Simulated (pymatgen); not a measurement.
# Two forms of Ca₂ZnAs₂H₄O₁₀ told apart by their powder lines

Ca₂ZnAs₂H₄O₁₀ is shown here in two structures: triclinic P1̄ with a = 5.678 Å, b = 5.955 Å, c = 7.130 Å, α = 108.6°, β = 97.2° and γ = 109.6°, and monoclinic P2₁/c with a = 5.902 Å, b = 13.078 Å, c = 5.756 Å and β = 108.3°; both cells were computed by DFT. Both are simulations from the crystal structure: Cu Kα₁ radiation (1.5406 Å), from 2° to 30°, kinematic theory, B factors of 0.9 to 2.2 Å². Lines under 1 % of the strongest are left out.

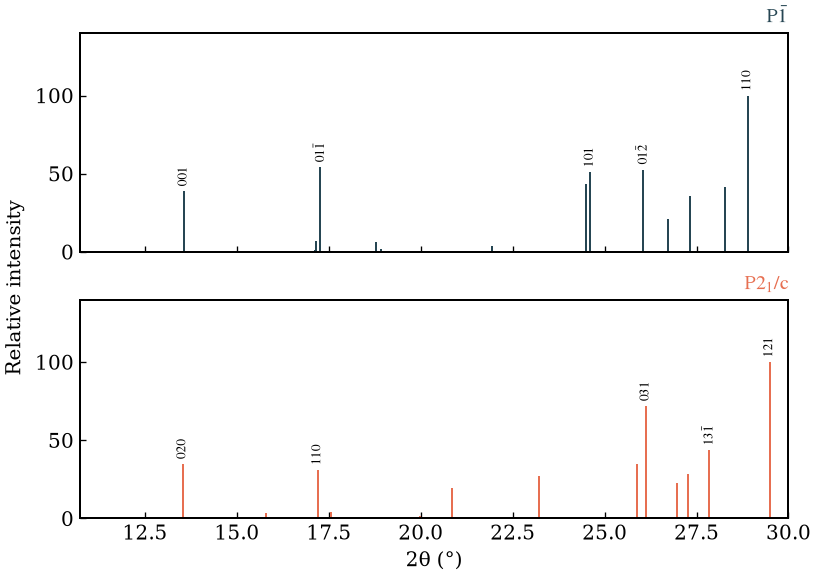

A line at 24.61° (51 %) points to P1̄: P2₁/c has none within 0.6° of it. The P1̄ form takes 10.9 Å³ an atom, the P2₁/c form 11.1 Å³. The simulation doesn't tell which of the two is stable.

Run times and hardware (pymatgen, X-ray powder pattern, Ca2ZnAs2H4O10): 2 runs, 1.8 to 1.9 s each, on 1 thread of AMD EPYC 7R43 (Zen 3), shared host.
